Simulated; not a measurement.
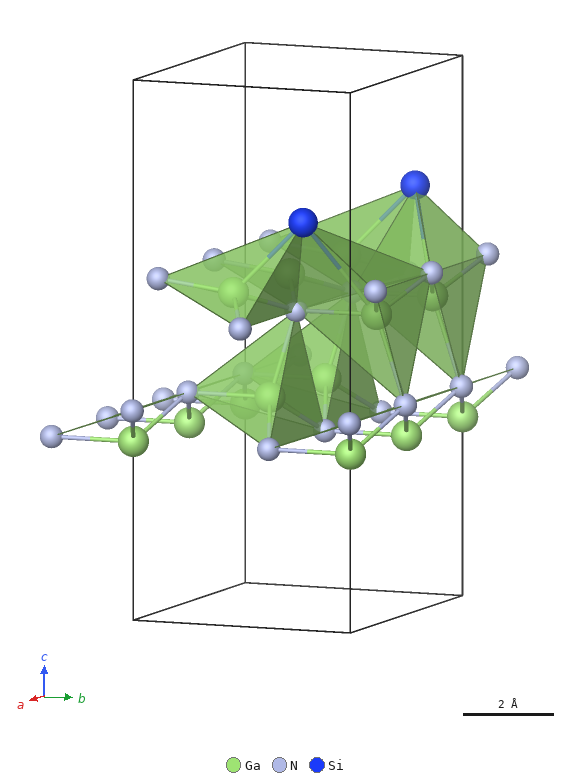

**Figure 1.** The input geometry (polyhedral view of the cell of the calculation, with the vacuum cut short, seen slightly off an axis; polyhedra are completed across the faces of the cell).

# Geometry relaxation of Ga8SiN8 (part 1 of 3)

Ga8SiN8 (slab, 17 atoms in the cell), computed with DFT PBE, scalar-relativistic, plane waves, PAW, PAW set soft_1, spin-polarised.

The structure derives from an entry of the Crystallography Open Database. The input holds or restrains some coordinates. Figures and captions count atoms from 1; the log counts them from 0 in places.

The input:
```yaml
crystal:
  lattice:
    - [6.4373054514, 0.0, 0.0]
    - [0.0, 5.2434880734, 0.0]
    - [0.0, 0.0, 19.1910778269]
  atoms:
    - { symbol: Ga, position: [0.0, 0.0008659249, 0.2084301901] }
    - { symbol: Ga, position: [0.5, 0.0008659249, 0.2084301901] }
    - { symbol: "N", position: [0.0, 0.6241340751, 0.2084301901] }
    - { symbol: "N", position: [0.5, 0.6241340751, 0.2084301901] }
    - { symbol: Ga, position: [0.25, 0.5008659249, 0.2568456578] }
    - { symbol: Ga, position: [0.75, 0.5008659249, 0.2568456578] }
    - { symbol: "N", position: [0.25, 0.1241340751, 0.2568456578] }
    - { symbol: "N", position: [0.75, 0.1241340751, 0.2568456578] }
    - { symbol: Ga, position: [0.25, 0.9918618156, 0.3610150164] }
    - { symbol: Ga, position: [0.75, 0.9918618156, 0.3610150164] }
    - { symbol: "N", position: [0.25, 0.6214454689, 0.360282998] }
    - { symbol: "N", position: [0.75, 0.6214454689, 0.360282998] }
    - { symbol: Ga, position: [0.0, 0.4623164221, 0.3897090819] }
    - { symbol: Ga, position: [0.5, 0.4623164221, 0.3897090819] }
    - { symbol: "N", position: [0.0, 0.1155219646, 0.4007632034] }
    - { symbol: "N", position: [0.5, 0.1155219646, 0.4007632034] }
    - { symbol: Si, position: [0.0, 0.7821886313, 0.4763558558], spin: 2.0 }
basis:
  ecutwfc: 420
kpoints:
  mp_grid: { grid: [4, 5, 1] }
hamiltonian:
  xc: pbe
  pseudopotentials: { kind: paw, paw: { folder: soft_1 } }
scf:
  occupations: { method: gaussian, width: 0.05 }
output:
  forces: true
  eigenvalues: true
  populations: true
magnetization:
  spin_polarized: true
relax:
  adjacent_minimum: "off"
  f_tol: 0.025
  max_steps: 16
  constraints:
    - { sites: [0, 1, 2, 3, 4, 5, 6, 7, 8, 9, 10, 11, 12, 13, 14, 15] }
    - { sites: [16], fix: xy }
efield:
  axis: 3
  dipole_correction: true
  ramp_width: 0.04
```

Launched with:
```bash
dft run input.yaml --threads 4 --pin off --max-ram 12288MiB --backend cpu --events-out ev --progress --plain --runs-dir out
```

What the program printed:
```
Engine: dft, aarch64-unknown-linux-gnu
Pseudopotentials: kind: paw
Pseudopotential: Ga, paw, valence charge 13, recommended cutoff 420 eV (normal), [file]
Pseudopotential: N, paw, valence charge 5, recommended cutoff 420 eV (normal), [file]
Pseudopotential: Si, paw, valence charge 4, recommended cutoff 420 eV (normal), [file]
Functional definition: PBE
  parameter kappa = 0.804
  parameter beta = 0.06672455060314922
  exchange = pbe_x(kappa = kappa, mu = beta*pi^2/3)
  correlation = pbe_c(beta = beta)
Crystal: 17 atoms, lattice volume = 647.774 Å³
Basis set: ecut = 420 eV, 12697 PW (Γ), exchange–correlation on 90×72×270 points (8 copies of the dense FFT grid, shifted against one another)
Bands: 92, of which v1, the nominal top of the filled ones, is band 74 counted from 1 (73 counted from 0)
Symmetry: 2 space group operations
k-points: 9 of 20 (time reversal used)
Non-local potential: Ga, projectors of the file, l = 0: 2, l = 1: 2, l = 2: 3, l = 3: 1
Non-local potential: N, projectors of the file, l = 0: 2, l = 1: 2, l = 2: 1
Non-local potential: Si, projectors of the file, l = 0: 2, l = 1: 2, l = 2: 1
PAW form: soft (Blöchl's): semilocal exchange-correlation on the pseudo side does not see the compensation charge
PAW one-centre angular grid: Ga, 590 points (default); XC on 64 Gauss nodes
PAW one-centre angular grid: N, 110 points (default); XC on 64 Gauss nodes
PAW one-centre angular grid: Si, 110 points (default); XC on 64 Gauss nodes
Initial density: superposition of atomic densities (neutral atoms: chi_scale 0, normalization atom)
Starting moments: Σ|m| = 2 μB on 1 of 17 sites
Initial wavefunctions: pseudopotential atomic-orbital guess
Functional: x = pbe(κ = 0.804, μ = 0.2195149727645171), c = pbe(β = 0.06672455060314922)
SCF iter   1: F=—  HF=-33987.629324 eV  |F-HF|=—  |Δ(HF+E_count)|=         —  Δρ=4.71e-2 (↑4.71e-2 ↓4.56e-2)  dr2=7.74e1  dr2_m=1.80e-1  M=1.091 μB ∫|m|=1.113 μB  β_m=0.30  ethr=3.10e-3  p=0.000 e·Å  D=6.60e-6 V/Å  ΔV_dip=-0.00 eV  dr2_dipole=1.48e0  V_vac-E_F(+/−)=6.11/6.11 eV  ⟨swp⟩=7.3  Hψ=6888  notcnv=0  defer=47
efield: sawtooth ramp at fractional position 0.8224 (placed from the atoms, in the widest stretch of the axis that holds none; the zero of the levels goes with the place), width 0.0400; the density the first Hamiltonian is built on has a dipole p = 0.000 e·Å; the dipole correction subtracts the counter field D = 6.60e-6 V/Å, which shifts the + side's vacuum level by -0.00 eV against the − side's; the planar-averaged density in the ramp window peaks in size at 5.3e-6 e/Å³
preconditioner: auto → Resta (q_TF=auto, 2.133 Å⁻¹)  ε∞=2.4  [insulator: Δε(μ)=0.087 eV  Ē_g=14.950 eV  σ=0.050 eV  W_gap=0.53  n_scr=102 (ndim 8)  ℏωp=17.7 eV  f_vac=0.594  D(μ)=1.42/eV (n_scr^D=2)  ε∞_Penn≈2.4  vacuum switching on, ρ_ref=1.6e-2 e/Å³]
spin=Collinear: Resta preconditioning applied to the charge; magnetization (m = ρ↑ − ρ↓) channel mixes plain (no charge-response kernel on spin).
SCF iter   2: F=—  HF=-33970.700648 eV  |F-HF|=—  |Δ(HF+E_count)|=    1.69e1  Δρ=1.75e-2 (↑1.75e-2 ↓1.63e-2)  dr2=1.00e1  dr2_m=7.35e-2  M=2.000 μB ∫|m|=2.032 μB  β_m=0.30  ethr=3.10e-3  p=0.480 e·Å  D=1.34e-1 V/Å  ΔV_dip=-2.57 eV  dr2_dipole=1.81e0  V_vac-E_F(+/−)=4.49/7.06 eV  ⟨swp⟩=3.6  Hψ=3581  notcnv=0  defer=228  κ⁻¹=1.0e0(r=1)
SCF iter   3: F=—  HF=-33969.010597 eV  |F-HF|=—  |Δ(HF+E_count)|=    1.69e0  Δρ=1.11e-2 (↑1.11e-2 ↓1.09e-2)  dr2=2.33e0  dr2_m=2.66e-2  M=1.667 μB ∫|m|=1.708 μB  β_m=0.30  ethr=3.10e-3  p=-0.041 e·Å  D=-1.14e-2 V/Å  ΔV_dip=0.22 eV  dr2_dipole=9.49e-2  V_vac-E_F(+/−)=4.78/4.56 eV  ⟨swp⟩=2.7  Hψ=2355  notcnv=0  defer=236  κ⁻¹=1.5e-1(r=2)
SCF iter   4: F=—  HF=-33968.812611 eV  |F-HF|=—  |Δ(HF+E_count)|=   1.98e-1  Δρ=7.99e-3 (↑7.84e-3 ↓7.99e-3)  dr2=7.85e-1  dr2_m=1.79e-2  M=1.900 μB ∫|m|=1.920 μB  β_m=1.00  ethr=1.58e-3  p=0.010 e·Å  D=2.87e-3 V/Å  ΔV_dip=-0.06 eV  dr2_dipole=1.03e-2  V_vac-E_F(+/−)=4.54/4.59 eV  ⟨swp⟩=2.4  Hψ=2019  notcnv=0  defer=226  κ⁻¹=3.8e-3(r=3)
SCF iter   5: F=—  HF=-33968.821679 eV  |F-HF|=—  |Δ(HF+E_count)|=   9.07e-3  Δρ=2.15e-3 (↑2.15e-3 ↓1.87e-3)  dr2=1.99e-1  dr2_m=2.76e-3  M=1.739 μB ∫|m|=1.769 μB  β_m=0.30  ethr=5.31e-4  p=-0.075 e·Å  D=-2.11e-2 V/Å  ΔV_dip=0.40 eV  dr2_dipole=5.94e-2  V_vac-E_F(+/−)=4.47/4.06 eV  ⟨swp⟩=3.1  Hψ=2040  notcnv=0  defer=226  κ⁻¹=3.7e-4(r=4)
SCF iter   6: F=—  HF=-33968.832233 eV  |F-HF|=—  |Δ(HF+E_count)|=   1.06e-2  Δρ=1.01e-3 (↑1.01e-3 ↓9.16e-4)  dr2=8.55e-2  dr2_m=1.57e-3  M=1.902 μB ∫|m|=1.926 μB  β_m=1.00  ethr=1.34e-4  p=0.013 e·Å  D=3.61e-3 V/Å  ΔV_dip=-0.07 eV  dr2_dipole=3.82e-2  V_vac-E_F(+/−)=4.32/4.39 eV  ⟨swp⟩=2.7  Hψ=2002  notcnv=0  defer=226  κ⁻¹=2.1e-4(r=5)
SCF iter   7: F=—  HF=-33968.822976 eV  |F-HF|=—  |Δ(HF+E_count)|=   9.26e-3  Δρ=5.15e-4 (↑5.15e-4 ↓4.43e-4)  dr2=5.24e-3  dr2_m=2.28e-4  M=1.900 μB ∫|m|=1.927 μB  β_m=0.30  ethr=5.77e-5  p=-0.043 e·Å  D=-1.21e-2 V/Å  ΔV_dip=0.23 eV  dr2_dipole=4.22e-4  V_vac-E_F(+/−)=4.38/4.14 eV  ⟨swp⟩=2.4  Hψ=1958  notcnv=0  defer=226  κ⁻¹=3.1e-5(r=6)
SCF iter   8: F=—  HF=-33968.824347 eV  |F-HF|=—  |Δ(HF+E_count)|=   1.37e-3  Δρ=3.27e-4 (↑3.27e-4 ↓2.75e-4)  dr2=1.94e-3  dr2_m=1.53e-4  M=1.899 μB ∫|m|=1.926 μB  β_m=1.20  ethr=3.54e-6  p=-0.056 e·Å  D=-1.56e-2 V/Å  ΔV_dip=0.30 eV  dr2_dipole=2.48e-4  V_vac-E_F(+/−)=4.37/4.07 eV  ⟨swp⟩=2.0  Hψ=2221  notcnv=0  defer=226
Mixer restart at iter 8: flushing history
spin-set hold released at iteration 8 (site moments contracting): the magnetisation degrees of freedom join the quasi-Newton model from the next iteration; the mixer history was flushed
SCF iter   9: F=—  HF=-33968.824795 eV  |F-HF|=—  |Δ(HF+E_count)|=   4.49e-4  Δρ=1.87e-4 (↑1.87e-4 ↓1.78e-4)  dr2=7.28e-4  dr2_m=9.01e-6  M=1.900 μB ∫|m|=1.930 μB  β_m=1.20  ethr=1.31e-6  p=-0.050 e·Å  D=-1.40e-2 V/Å  ΔV_dip=0.27 eV  dr2_dipole=4.26e-5  V_vac-E_F(+/−)=4.37/4.10 eV  ⟨swp⟩=2.0  Hψ=2078  notcnv=0  defer=226  κ⁻¹=1.0e0(r=1)
density mixer auto → broyden: gapped, with many states about μ (density of states about μ 0.38 of a free-electron gas's, 102 screened modes)
SCF iter  10: F=—  HF=-33968.824888 eV  |F-HF|=—  |Δ(HF+E_count)|=   9.25e-5  Δρ=1.37e-4 (↑1.36e-4 ↓1.37e-4)  dr2=3.83e-4  dr2_m=6.55e-7  M=1.900 μB ∫|m|=1.930 μB  β_m=1.20  ethr=4.92e-7  p=-0.052 e·Å  D=-1.46e-2 V/Å  ΔV_dip=0.28 eV  dr2_dipole=2.58e-9  V_vac-E_F(+/−)=4.38/4.09 eV  ⟨swp⟩=1.9  Hψ=1653  notcnv=0  defer=226  κ⁻¹=5.4e-2(r=2)
SCF iter  11: F=—  HF=-33968.825102 eV  |F-HF|=—  |Δ(HF+E_count)|=   2.14e-4  Δρ=5.20e-5 (↑4.85e-5 ↓5.20e-5)  dr2=5.00e-5  dr2_m=1.53e-6  M=1.900 μB ∫|m|=1.930 μB  β_m=1.20  ethr=2.59e-7  p=-0.053 e·Å  D=-1.48e-2 V/Å  ΔV_dip=0.28 eV  dr2_dipole=8.61e-7  V_vac-E_F(+/−)=4.37/4.09 eV  ⟨swp⟩=2.4  Hψ=2813  notcnv=0  defer=226  κ⁻¹=1.5e-2(r=3)
SCF iter  12: F=—  HF=-33968.825164 eV  |F-HF|=—  |Δ(HF+E_count)|=   6.20e-5  Δρ=2.38e-5 (↑2.38e-5 ↓2.36e-5)  dr2=1.22e-5  dr2_m=1.36e-7  M=1.900 μB ∫|m|=1.930 μB  β_m=1.20  ethr=1.06e-8  p=-0.054 e·Å  D=-1.50e-2 V/Å  ΔV_dip=0.29 eV  dr2_dipole=4.01e-8  V_vac-E_F(+/−)=4.37/4.08 eV  ⟨swp⟩=18.7  Hψ=10155  notcnv=0  κ⁻¹=3.6e-3(r=4)
SCF iter  13: F=-33968.825176 eV  HF=-33968.825174 eV  |F-HF|=1.43e-6  |Δ(HF+E_count)|=   1.04e-5  Δρ=1.23e-5 (↑1.22e-5 ↓1.23e-5)  dr2=2.67e-6  dr2_m=4.62e-8  M=1.900 μB ∫|m|=1.930 μB  ethr=8.24e-9  p=-0.054 e·Å  D=-1.50e-2 V/Å  ΔV_dip=0.29 eV  dr2_dipole=5.14e-9  V_vac-E_F(+/−)=4.37/4.08 eV  ⟨swp⟩=7.4  Hψ=6161  notcnv=0
SCF 1 converged in 13 iterations: F = -33968.825176 eV  dr2 = 2.67e-6
  greatest PAW one-centre occupation: 0.996 electrons in one spin orbital (limit 2), on the Ga atom at site 5 (counted from 0), in its partial waves of l = 2
relax step   1: F+E_penalty+E_count = -33968.82517578 eV  Δ(F+E_penalty+E_count) = +0.000e0 eV  max|allowed force component| = 1.512e0 eV/Å  Δτ_max = 0.0000 Å  (13 SCF iters, dr2 threshold 1.56e-5 eV, accepted)
Initial density: handed on by an earlier stage of this run
Starting moments: Σ|m| = 2 μB on 1 of 17 sites; this step starts from the density that it was given
Initial wavefunctions: those handed on with the density
iter 1 solved again at ethr=2.00e-5 eV; its pass at ethr=3.10e-3 eV (dr2=2.96e-2 eV) is discarded
SCF iter   1: F=—  HF=-33968.970748 eV  |F-HF|=—  |Δ(HF+E_count)|=         —  Δρ=1.34e-3 (↑1.34e-3 ↓9.20e-4)  dr2=3.16e-2  dr2_m=4.21e-3  M=1.900 μB ∫|m|=1.932 μB  β_m=1.20  ethr=2.00e-5  p=-0.054 e·Å  D=-1.50e-2 V/Å  ΔV_dip=0.29 eV  dr2_dipole=2.22e-3  V_vac-E_F(+/−)=4.41/4.13 eV  ⟨swp⟩=2.0  Hψ=5128  notcnv=0  defer=226
efield: sawtooth ramp at fractional position 0.8224 (handed on by an earlier solve), width 0.0400; the density the first Hamiltonian is built on has a dipole p = -0.054 e·Å; the dipole correction subtracts the counter field D = -1.50e-2 V/Å, which shifts the + side's vacuum level by +0.29 eV against the − side's; the planar-averaged density in the ramp window peaks in size at 5.5e-6 e/Å³
preconditioner: auto → Resta (q_TF=auto, 2.133 Å⁻¹)  ε∞=2.4  [insulator: Δε(μ)=0.168 eV  Ē_g=14.814 eV  σ=0.050 eV  W_gap=0.74  n_scr=102 (ndim 8)  ℏωp=17.7 eV  f_vac=0.609  D(μ)=4.18/eV (n_scr^D=12)  ε∞_Penn≈2.4  vacuum switching on, ρ_ref=1.6e-2 e/Å³]
spin=Collinear: Resta preconditioning applied to the charge; magnetization (m = ρ↑ − ρ↓) channel mixes plain (no charge-response kernel on spin).
SCF iter   2: F=—  HF=-33968.982025 eV  |F-HF|=—  |Δ(HF+E_count)|=   1.13e-2  Δρ=5.76e-4 (↑5.76e-4 ↓5.73e-4)  dr2=8.72e-3  dr2_m=1.63e-4  M=1.900 μB ∫|m|=1.932 μB  β_m=1.20  ethr=2.00e-5  p=-0.033 e·Å  D=-9.32e-3 V/Å  ΔV_dip=0.18 eV  dr2_dipole=6.71e-4  V_vac-E_F(+/−)=4.39/4.21 eV  ⟨swp⟩=2.4  Hψ=2391  notcnv=0  defer=226  κ⁻¹=1.0e0(r=1)
density mixer auto → broyden: gapped, with many states about μ (density of states about μ 0.35 of a free-electron gas's, 102 screened modes)
SCF iter   3: F=—  HF=-33968.981503 eV  |F-HF|=—  |Δ(HF+E_count)|=   5.22e-4  Δρ=4.06e-4 (↑3.94e-4 ↓4.06e-4)  dr2=3.60e-3  dr2_m=4.53e-6  M=1.900 μB ∫|m|=1.932 μB  β_m=1.20  ethr=5.89e-6  p=-0.042 e·Å  D=-1.17e-2 V/Å  ΔV_dip=0.23 eV  dr2_dipole=5.33e-6  V_vac-E_F(+/−)=4.41/4.19 eV  ⟨swp⟩=2.0  Hψ=1906  notcnv=0  defer=227  κ⁻¹=8.1e-2(r=2)
SCF iter   4: F=—  HF=-33968.981332 eV  |F-HF|=—  |Δ(HF+E_count)|=   1.71e-4  Δρ=2.03e-4 (↑1.89e-4 ↓2.03e-4)  dr2=7.36e-4  dr2_m=2.65e-6  M=1.900 μB ∫|m|=1.933 μB  β_m=1.20  ethr=2.43e-6  p=-0.044 e·Å  D=-1.22e-2 V/Å  ΔV_dip=0.24 eV  dr2_dipole=2.00e-6  V_vac-E_F(+/−)=4.42/4.19 eV  ⟨swp⟩=2.0  Hψ=2013  notcnv=0  defer=227  κ⁻¹=2.2e-2(r=3)
SCF iter   5: F=—  HF=-33968.981446 eV  |F-HF|=—  |Δ(HF+E_count)|=   1.15e-4  Δρ=7.60e-5 (↑7.06e-5 ↓7.60e-5)  dr2=1.13e-4  dr2_m=4.20e-7  M=1.900 μB ∫|m|=1.933 μB  β_m=1.20  ethr=4.97e-7  p=-0.045 e·Å  D=-1.25e-2 V/Å  ΔV_dip=0.24 eV  dr2_dipole=4.99e-6  V_vac-E_F(+/−)=4.42/4.18 eV  ⟨swp⟩=2.1  Hψ=2683  notcnv=0  defer=227  κ⁻¹=2.3e-3(r=4)
SCF iter   6: F=-33968.981474 eV  HF=-33968.981471 eV  |F-HF|=2.70e-6  |Δ(HF+E_count)|=   2.49e-5  Δρ=3.45e-5 (↑3.45e-5 ↓3.19e-5)  dr2=2.59e-5  dr2_m=7.47e-8  M=1.900 μB ∫|m|=1.933 μB  ethr=6.76e-8  p=-0.043 e·Å  D=-1.21e-2 V/Å  ΔV_dip=0.23 eV  dr2_dipole=6.52e-8  V_vac-E_F(+/−)=4.42/4.18 eV  ⟨swp⟩=13.7  Hψ=7891  notcnv=0
SCF 2 converged in 6 iterations: F = -33968.981474 eV  dr2 = 2.59e-5
relax step   2: F+E_penalty+E_count = -33968.98147397 eV  Δ(F+E_penalty+E_count) = -1.563e-1 eV  max|allowed force component| = 5.805e-1 eV/Å  Δτ_max = 0.1525 Å  (6 SCF iters, dr2 threshold 1.00e-4 eV, accepted)
```

Time and hardware: the PBE relaxation behind this (17 atoms in its input) needed 1.9 min of wall time on 4 threads of Arm Neoverse V2, with a peak memory of 1.9 GiB. The host was shared, so the time is rough. The program was a development build.
